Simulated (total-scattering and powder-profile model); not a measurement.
# How small crystallites broaden the lines of Bi₃ClO₄

Bi₃ClO₄, monoclinic, space group C2/c (No. 15), with a = 19.281 Å, b = 5.648 Å, c = 5.695 Å and β = 105.7°. The lines were simulated for Cu Kα₁ and Kα₂ radiation with everything equal but the crystallites: large ones, ones of 8 nm and 5 nm, and ones with a microstrain of 0.4 %. The left panel shows the shape that the simulation gives one line, without its neighbours; the right one shows the widths of all lines. All widths are those of the Kα₁ line alone; the Kα₂ line beside it widens the peak that is measured.

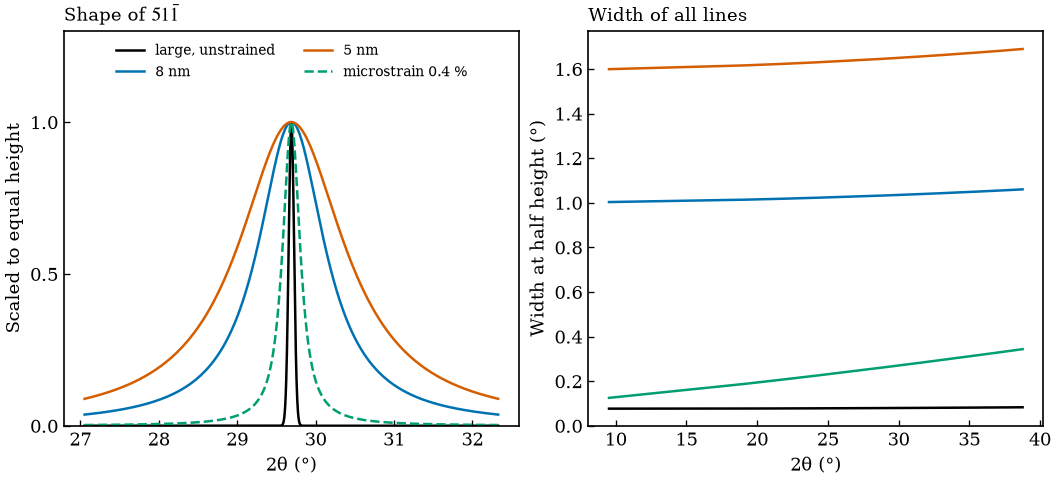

(511̄) at 29.7° is 0.080° wide for large, unstrained crystallites, which is the instrument's share, and 1.649° for crystallites of 5 nm. Scherrer's formula D = 0.9λ/(β cos θ), with the difference of 1.569° as β, gives 5.2 nm, close to the 5 nm put in. Microstrain, a spread of the lattice constants, broadens lines by 4ε tan θ and so acts most at high angles (0.125° to 0.344° wide over this range at 0.4 %), while the size broadens them by 1/cos θ, nearly evenly at low angles. That difference tells the two apart.
